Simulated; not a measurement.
# Charge states of V_O(1) in HfO₂

An O vacancy (V_O(1)) in HfO₂ (P2₁/c), in a supercell of 96 atoms, by r²SCAN. The number in brackets tells inequivalent sites apart, in the order of the run's input. Zero on the horizontal axis is the valence edge.

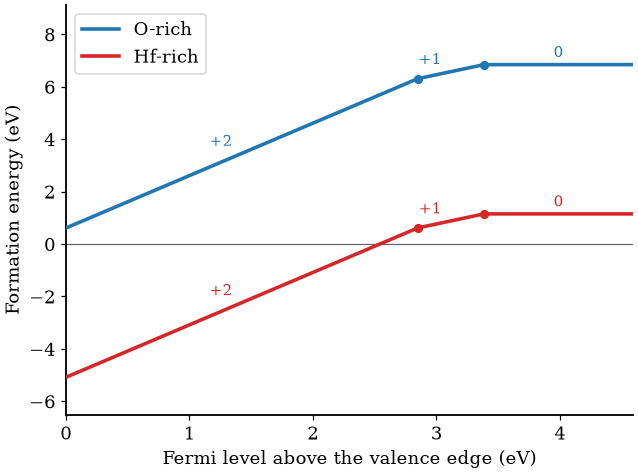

From the valence edge to the conduction edge the lowest charge state goes +2 → +1 → 0. The transition levels are ε(+2/+1) = 2.85 eV and ε(+1/0) = 3.39 eV, counted from the valence edge. Going from O-rich to Hf-rich conditions lowers all formation energies by 5.69 eV and leaves the transition levels where they are. Under Hf-rich conditions the energy falls below zero for some positions of the Fermi level, where the crystal would take up the defect by itself. Compounds other than the host aren't considered in these limits. Charge states from +2 to −1 were run. In charge state −1 carriers would sit in a band of the host, so it is left out. Charged states carry corrections for the periodic images and the potential's zero, of up to 0.23 eV. The gap is 4.60 eV in r²SCAN, as a rule still less than the measured one.

Unless a measurement is named, the values are calculated.

Measured cost of this study's runs, whether or not they are used above, on shared hosts:

| run | level | formula | atoms | charge | k-mesh | cutoff | hardware | runs | wall time |
| --- | --- | --- | --- | --- | --- | --- | --- | --- | --- |
| cell relaxation | r2SCAN | HfO2 | 12 | 0 | 6×6×6 | 500 eV | 1 × NVIDIA GB200 with 32 threads of Arm Neoverse V2 | 1 | 7.5 s |
| relaxation of atoms | r2SCAN | HfO2 | 96 | 0 | 1×1×1 | 500 eV | 1 × NVIDIA GB200 with 32 threads of Arm Neoverse V2 | 2 | 2.6 to 4.4 s each |
| SCF | r2SCAN | HfO2 | 12 | 0 | 6×6×6 | 500 eV | 1 × NVIDIA GB200 with 32 threads of Arm Neoverse V2 | 1 | 2.2 s |
| SCF | r2SCAN | HfO2 | 96 | 0 | 1×1×1 | 500 eV | 1 × NVIDIA GB200 with 32 threads of Arm Neoverse V2 | 1 | 1.9 s |
| relaxation of atoms | r2SCAN, spin-polarised | Hf32O63 | 95 | -1 to +1 | 1×1×1 | 500 eV | 1 × NVIDIA GB200 with 32 threads of Arm Neoverse V2 | 2 | 9.7 s each |
| relaxation of atoms | r2SCAN | Hf32O63 | 95 | 0 to +2 | 1×1×1 | 500 eV | 1 × NVIDIA GB200 with 32 threads of Arm Neoverse V2 | 2 | 6.6 to 6.8 s each |
| relaxation of atoms | r2SCAN | HfO2 | 24 | 0 | 1×2×2 | 500 eV | 1 × NVIDIA GB200 with 32 threads of Arm Neoverse V2 | 1 | 2.3 s |
| SCF and fields at the nuclei, from a saved state | r2SCAN, spin-polarised | Hf32O63 | 95 | -1 to +1 | 2×2×2 | 500 eV | 1 × NVIDIA GB200 with 32 threads of Arm Neoverse V2 | 2 | 14 to 15 s each |
| SCF, from a saved state | r2SCAN | Hf32O63 | 95 | 0 to +2 | 2×2×2 | 500 eV | 1 × NVIDIA GB200 with 32 threads of Arm Neoverse V2 | 2 | 5.6 to 5.8 s each |
| SCF and bands | r2SCAN | HfO2 | 24 | 0 | 2×4×4 | 500 eV | 1 × NVIDIA GB200 with 32 threads of Arm Neoverse V2 | 1 | 6.3 s |
| place-levels (post-processing) | r2SCAN | Hf32O63 | 95 | 0 | – | – | 32 threads of Arm Neoverse V2 | 1 | 0.27 s |

Each time is that of one step. Some steps read the files of earlier runs, which need not all be listed here.
